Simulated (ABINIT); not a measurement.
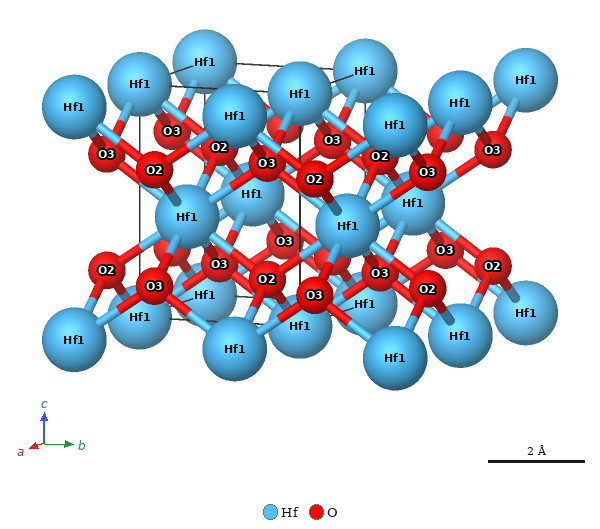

**Figure 1.** The input geometry (ball-and-stick view of the cell 2 times as large as that of the calculation, set on its symmetry axes, repeated 2 × 2 × 1, seen slightly off an axis; atoms are numbered from 1 in the order of the input). An atom can appear more than once, as a periodic image.

# Run report: HfO₂, single-point calculation

HfO₂ (I4/mmm, 3 atoms in the cell), computed with Kohn-Sham DFT of a periodic cell, PBE, JTH PAW PBE v2.0, no spin polarisation (ABINIT 10.8.3).

The structure derives from an entry of the Crystallography Open Database. The geometry was changed: uniaxial strain of -4 %.

Input file
```
pp_dirpath "./"
pseudos "Hf.GGA_PBE-JTH.xml, O.GGA_PBE-JTH.xml"

acell 6.6995557349 6.6995557349 6.8348581746
rprim
     0.0000000000     0.7213873210     0.6925318282
     0.7213873210     0.0000000000     0.6925318282
     0.7071067812     0.7071067812     0.0000000000
ntypat 2
znucl 72 8
natom 3
typat 1 2 2
xred
     0.0000000000     0.0000000000     0.0000000000
     0.7500000000     0.7500000000     0.7500000000
     0.2500000000     0.2500000000     0.2500000000
chkprim 0
chksymtnons 0
tolsym 1.0e-6

ecut 23.0
pawecutdg 45.0
pawxcdev 0

kptopt 1
ngkpt 9 9 9
nshiftk 1
shiftk 0.0 0.0 0.0

ixc 11

nband 16
occopt 3
tsmear 0.00183747

nstep 100
tolvrs 1.0e-9

iomode 3
prtwf 0
prtden 0
prteig 0
prtebands 0
enunit 1
```

Machine: 1 thread of Intel Xeon @ 2.50GHz (Skylake/Cascade Lake), 96 GiB of memory available, shared host.

Command:
```bash
abinit run.abi > log 2>&1
```

What the program printed
```
.Version 10.8.3 of ABINIT
 Symmetries : space group I4/m m m (#139); Bravais tI (body-center tetrag.)
================================================================================
 Values of the parameters that define the memory need of the present run
     intxc =       0    ionmov =       0      iscf =      17    lmnmax =      18
     lnmax =       6     mgfft =      30  mpssoang =       3    mqgrid =    3001
     natom =       3  nloc_mem =       2    nspden =       1   nspinor =       1
    nsppol =       1      nsym =      16    n1xccc =       1    ntypat =       2
    occopt =       3   xclevel =       2
       mpw =        1158          nfft =       27000          nkpt =          75
 PAW method is used; the additional fine FFT grid is defined by:
   mgfftf=        45    nfftf =     91125
================================================================================
================================================================================

--------------------------------------------------------------------------------
------------- Echo of variables that govern the present computation ------------
--------------------------------------------------------------------------------
 -outvars: echo values of preprocessed input variables --------
            acell      6.6995557349E+00  6.6995557349E+00  6.8348581746E+00 Bohr
              amu      1.78490000E+02  1.59994000E+01
          chkprim           0
      chksymtnons           0
             ecut      2.30000000E+01 Hartree
           enunit           1
                       outvar_i_n : Printing only first  50 k-points.
              ixc          11
                       outvar_i_n : Printing only first  50 k-points.
         kptrlatt        9    0    0      0    9    0      0    0    9
          kptrlen      6.02960016E+01
            natom           3
            nband          16
            ngfft          30      30      30
          ngfftdg          45      45      45
             nkpt          75
            nstep         100
             nsym          16
           ntypat           2
                       prtocc : prtvol=0, do not print more k-points.
           occopt           3
        pawecutdg      4.50000000E+01 Hartree
         pawxcdev           0
           prtden           0
        prtebands           0
           prteig           0
            prtwf           0
            rprim      0.0000000000E+00  7.2138732100E-01  6.9253182820E-01
                       7.2138732100E-01  0.0000000000E+00  6.9253182820E-01
                       7.0710678120E-01  7.0710678120E-01  0.0000000000E+00
          spgroup         139
           tolsym      1.00000000E-06
           tolvrs      1.00000000E-09
           tsmear      1.83747000E-03 Hartree
            typat      1  2  2
           useylm           1
                       outvars : Printing only first  50 k-points.
           xangst      0.0000000000E+00  0.0000000000E+00  0.0000000000E+00
                       3.8362499973E+00  3.8362499973E+00  3.6827999975E+00
                       1.2787499991E+00  1.2787499991E+00  1.2275999992E+00
            xcart      0.0000000000E+00  0.0000000000E+00  0.0000000000E+00
                       7.2494618455E+00  7.2494618455E+00  6.9594833718E+00
                       2.4164872818E+00  2.4164872818E+00  2.3198277906E+00
             xred      0.0000000000E+00  0.0000000000E+00  0.0000000000E+00
                       7.5000000000E-01  7.5000000000E-01  7.5000000000E-01
                       2.5000000000E-01  2.5000000000E-01  2.5000000000E-01
            znucl       72.00000    8.00000

================================================================================

 chkinp: Checking input parameters for consistency.

================================================================================
== DATASET  1 ==================================================================

--- !DatasetInfo
iteration_state: {dtset: 1, }
dimensions: {natom: 3, nkpt: 75, mband: 16, nsppol: 1, nspinor: 1, nspden: 1, mpw: 1158, }
cutoff_energies: {ecut:  23.0, pawecutdg:  45.0, }
electrons: {nelect:   2.40000000E+01, charge:   0.00000000E+00, occopt:   3.00000000E+00, tsmear:   1.83747000E-03, }
meta: {optdriver: 0, ionmov: 0, optcell: 0, iscf: 17, paral_kgb: 0, }
...

 Exchange-correlation functional for the present dataset will be:
  GGA: Perdew-Burke-Ernzerhof functional - ixc=11
  J.P.Perdew, K.Burke, M.Ernzerhof, PRL 77, 3865 (1996)

 Real(R)+Recip(G) space primitive vectors, cartesian coordinates (Bohr,Bohr^-1):
 R(1)=  0.0000000  4.8329746  4.6396556  G(1)= -0.1034560  0.1034560  0.1077666
 R(2)=  4.8329746  0.0000000  4.6396556  G(2)=  0.1034560 -0.1034560  0.1077666
 R(3)=  4.8329746  4.8329746  0.0000000  G(3)=  0.1034560  0.1034560 -0.1077666
 Unit cell volume ucvol=  2.1674284E+02 bohr^3
 Angles (23,13,12)=  5.93296512E+01  5.93296512E+01  6.13406976E+01 degrees

 Coarse grid specifications (used for wave-functions):

 getcut: wavevector=  0.0000  0.0000  0.0000  ngfft=  30  30  30
         ecut(hartree)=     23.000   => boxcut(ratio)=   2.03557

 Fine grid specifications (used for densities):

 getcut: wavevector=  0.0000  0.0000  0.0000  ngfft=  45  45  45
         ecut(hartree)=     45.000   => boxcut(ratio)=   2.13183

--- Pseudopotential description ------------------------------------------------
- pspini: atom type   1  psp file is ./Hf.GGA_PBE-JTH.xml
 Pseudopotential format is: paw10
 basis_size (lnmax)=  6 (lmn_size= 18), orbitals=   0   0   1   1   2   2
 Spheres core radius: rc_sph= 2.41119446
 Shapefunction is SIN type: shapef(r)=[sin(pi*r/rshp)/(pi*r/rshp)]**2
 Radius for shape functions =  2.41119446
 Compensation charge density is not taken into account in XC energy/potential

- pspini: atom type   2  psp file is ./O.GGA_PBE-JTH.xml
 Pseudopotential format is: paw10
 basis_size (lnmax)=  4 (lmn_size=  8), orbitals=   0   0   1   1
 Spheres core radius: rc_sph= 1.41465230
 Shapefunction is SIN type: shapef(r)=[sin(pi*r/rshp)/(pi*r/rshp)]**2
 Radius for shape functions =  1.20231231
 Compensation charge density is not taken into account in XC energy/potential

   2.44829958E+03                                ecore*ucvol(ha*bohr**3)
--------------------------------------------------------------------------------

================================================================================

--- !BeginCycle
iteration_state: {dtset: 1, }
solver: {iscf: 17, nstep: 100, nline: 4, wfoptalg: 10, }
tolerances: {tolvrs: 1.00E-09, }
...

     iter   Etot(hartree)      deltaE(h)  residm     nres2
 ETOT  1  -81.177538494707    -8.118E+01 2.645E+00 3.388E+01
 ETOT  2  -82.565525366611    -1.388E+00 5.458E-02 6.507E+00
 ETOT  3  -82.557503892845     8.021E-03 1.865E-02 1.877E+00
 ETOT  4  -82.557199287887     3.046E-04 6.497E-03 1.293E-01
 ETOT  5  -82.557258866870    -5.958E-05 6.421E-03 3.127E-02
 ETOT  6  -82.557354069297    -9.520E-05 8.346E-03 4.577E-02
 ETOT  7  -82.557297953323     5.612E-05 6.090E-03 4.697E-03
 ETOT  8  -82.557294138070     3.815E-06 4.781E-03 2.071E-04
 ETOT  9  -82.557295616554    -1.478E-06 3.790E-03 3.780E-04
 ETOT 10  -82.557294899639     7.169E-07 1.941E-03 1.412E-06
 ETOT 11  -82.557294991341    -9.170E-08 1.151E-03 5.407E-07
 ETOT 12  -82.557294991362    -2.066E-11 9.295E-04 1.328E-07
 ETOT 13  -82.557294991412    -5.031E-11 5.222E-04 5.871E-09
 ETOT 14  -82.557294991431    -1.833E-11 5.419E-04 1.926E-09
 ETOT 15  -82.557294991434    -3.610E-12 2.840E-04 2.354E-10

 At SCF step   15       nres2   =  2.35E-10 < tolvrs=  1.00E-09 =>converged.

 Cartesian components of stress tensor (hartree/bohr^3)
  sigma(1 1)=  6.80463877E-05  sigma(3 2)=  1.74459119E-12
  sigma(2 2)=  6.80463877E-05  sigma(3 1)=  1.74457129E-12
  sigma(3 3)= -5.92070628E-04  sigma(2 1)= -3.34959982E-12

--- !ResultsGS
iteration_state: {dtset: 1, }
comment   : Summary of ground state results
lattice_vectors:
- [  0.0000000,   4.8329746,   4.6396556, ]
- [  4.8329746,   0.0000000,   4.6396556, ]
- [  4.8329746,   4.8329746,   0.0000000, ]
lattice_lengths: [   6.69956,    6.69956,    6.83486, ]
lattice_angles: [ 59.330,  59.330,  61.341, ] # degrees, (23, 13, 12)
lattice_volume:   2.1674284E+02
convergence: {deltae: -3.610E-12, res2:  2.354E-10, residm:  2.840E-04, diffor: null, }
etotal    :  -8.25572950E+01
entropy   :   0.00000000E+00
fermie    :   9.62547359E-02
cartesian_stress_tensor: # hartree/bohr^3
- [  6.80463877E-05,  -3.34959982E-12,   1.74457129E-12, ]
- [ -3.34959982E-12,   6.80463877E-05,   1.74459119E-12, ]
- [  1.74457129E-12,   1.74459119E-12,  -5.92070628E-04, ]
pressure_GPa:   4.4718E+00
xred      :
- [  0.0000E+00,   0.0000E+00,   0.0000E+00, Hf]
- [  7.5000E-01,   7.5000E-01,   7.5000E-01,  O]
- [  2.5000E-01,   2.5000E-01,   2.5000E-01,  O]
cartesian_forces: # hartree/bohr
- [  6.68568441E-28,  -6.68568441E-28,   2.32141820E-28, ]
- [  4.29137229E-38,  -1.33713688E-27,   5.10712003E-27, ]
- [ -6.68568441E-28,   2.00570532E-27,  -5.33926185E-27, ]
force_length_stats: {min:   9.73579655E-28, max:   5.74260870E-27, mean:   3.99848354E-27, }
...

 Integrated electronic density in atomic spheres:
 ------------------------------------------------
 Atom  Sphere_radius  Integrated_density
    1        2.41119          9.43723982
    2        1.41465          4.62672496
    3        1.41465          4.62672496

================================================================================

 ----iterations are completed or convergence reached----

 Mean square residual over all n,k,spin=   23.216E-07; max=  28.401E-05
 reduced coordinates (array xred) for    3 atoms
       0.000000000000      0.000000000000      0.000000000000
       0.750000000000      0.750000000000      0.750000000000
       0.250000000000      0.250000000000      0.250000000000
 rms dE/dt=  1.5079E-26; max dE/dt=  3.2312E-26; dE/dt below (all hartree)
    1       0.000000000000      0.000000000000      0.000000000000
    2      -0.000000000000     -0.000000000000      0.000000000000
    3       0.000000000000      0.000000000000     -0.000000000000

 cartesian coordinates (angstrom) at end:
    1      0.00000000000000     0.00000000000000     0.00000000000000
    2      3.83624999732950     3.83624999732950     3.68279999753084
    3      1.27874999910983     1.27874999910983     1.22759999917695

 cartesian forces (hartree/bohr) at end:
    1      0.00000000000000    -0.00000000000000     0.00000000000000
    2      0.00000000000000    -0.00000000000000     0.00000000000000
    3     -0.00000000000000     0.00000000000000    -0.00000000000000
 frms,max,avg= 2.6203482E-27 5.3392619E-27   0.000E+00  0.000E+00  0.000E+00 h/b

 cartesian forces (eV/Angstrom) at end:
    1      0.00000000000000    -0.00000000000000     0.00000000000000
    2      0.00000000000000    -0.00000000000000     0.00000000000000
    3     -0.00000000000000     0.00000000000000    -0.00000000000000
 frms,max,avg= 1.3474372E-25 2.7455588E-25   0.000E+00  0.000E+00  0.000E+00 e/A
 length scales=  6.699555734900  6.699555734900  6.834858174600 bohr
              =  3.545252215678  3.545252215678  3.616851183299 angstroms
 Fermi (or HOMO) energy (eV) =   2.61922   Average Vxc (eV)= -11.93886
 Eigenvalues (   eV  ) for nkpt=  75  k points:
 kpt#   1, nband= 16, wtk=  0.00137, kpt=  0.0000  0.0000  0.0000 (reduced coord)
 -60.95544  -29.45475  -29.42623  -29.42623  -18.66540  -15.55874   -5.30737   -5.24671
  -5.24671   -0.63952   -0.63952   -0.07496    3.85422    4.19293    6.19469   10.74906
 prteigrs : prtvol=0 or 1, do not print more k-points.

--- !EnergyTerms
iteration_state     : {dtset: 1, }
comment             : Components of total free energy in Hartree
kinetic             :  2.06017225505198E+01
hartree             :  1.31191245370009E+01
xc                  : -1.50190893828661E+01
Ewald energy        : -6.81638128170206E+01
psp_core            :  1.12958729962702E+01
local_psp           : -2.68244974426845E+01
PAW spherical_terms : -1.75666224877473E+01
internal            : -8.25573020465277E+01
'-kT*entropy'       : -1.34647970092797E-15
total_energy        : -8.25573020465277E+01
total_energy_eV     : -2.24649863341418E+03
...

--- !EnergyTermsDC
iteration_state     : {dtset: 1, }
comment             : '"Double-counting" decomposition of free energy'
band_energy         : -1.47278709444159E+01
Ewald energy        : -6.81638128170206E+01
psp_core            :  1.12958729962702E+01
xc_dc               : -1.64204681668173E+01
PAW spherical_terms :  5.45898394054912E+00
internal            : -8.25572949914344E+01
'-kT*entropy'       : -1.34647970092797E-15
total_energy_dc     : -8.25572949914344E+01
total_energy_dc_eV  : -2.24649844143531E+03
...

--- !EnergyTermsWithPAWCore
iteration_state     : {dtset: 1, }
comment             : 'Components of total free energy, including PAW core contributions'
Total energy        : -1.52292321820022E+04
Total energy DC     : -1.52292321749471E+04
Total energy (eV)   : -4.14408519134186E+05
Total energy DC (eV): -4.14408518942207E+05
...

 Cartesian components of stress tensor (hartree/bohr^3)
  sigma(1 1)=  6.80463877E-05  sigma(3 2)=  1.74459119E-12
  sigma(2 2)=  6.80463877E-05  sigma(3 1)=  1.74457129E-12
  sigma(3 3)= -5.92070628E-04  sigma(2 1)= -3.34959982E-12

-Cartesian components of stress tensor (GPa)         [Pressure=  4.4718E+00 GPa]
- sigma(1 1)=  2.00199384E+00  sigma(3 2)=  5.13276449E-08
- sigma(2 2)=  2.00199384E+00  sigma(3 1)=  5.13270595E-08
- sigma(3 3)= -1.74193193E+01  sigma(2 1)= -9.85486289E-08

== END DATASET(S) ==============================================================
================================================================================

 -outvars: echo values of variables after computation  --------
            acell      6.6995557349E+00  6.6995557349E+00  6.8348581746E+00 Bohr
           etotal     -8.2557294991E+01
            fcart      6.6856844069E-28 -6.6856844069E-28  2.3214181967E-28
                       4.2913722904E-38 -1.3371368813E-27  5.1071200327E-27
                      -6.6856844073E-28  2.0057053220E-27 -5.3392618523E-27
            rprim      0.0000000000E+00  7.2138732100E-01  6.9253182820E-01
                       7.2138732100E-01  0.0000000000E+00  6.9253182820E-01
                       7.0710678120E-01  7.0710678120E-01  0.0000000000E+00
           strten      6.8046387655E-05  6.8046387655E-05 -5.9207062778E-04
                       1.7445911903E-12  1.7445712942E-12 -3.3495998153E-12
           xangst      0.0000000000E+00  0.0000000000E+00  0.0000000000E+00
                       3.8362499973E+00  3.8362499973E+00  3.6827999975E+00
                       1.2787499991E+00  1.2787499991E+00  1.2275999992E+00
             xred      0.0000000000E+00  0.0000000000E+00  0.0000000000E+00
                       7.5000000000E-01  7.5000000000E-01  7.5000000000E-01
                       2.5000000000E-01  2.5000000000E-01  2.5000000000E-01
 Calculation completed.
```

Key numbers

| quantity | value |
| --- | --- |
| outcome | converged |
| space group (tolerance 0.01 Å) | I4/mmm (139) |
| electrons treated | 24 |
| free energy | −2246.4984 eV |
| Fermi energy | 2.619 eV |
| gap on the k-point mesh | 3.44 eV |
| pressure | 4.47 GPa |
| largest force (length of the vector) | under 0.001 eV/Å |
| wall time | 75 s |
| peak memory | 0.16 GiB |

Notes

Spin–orbit coupling is left out, which matters for Hf.
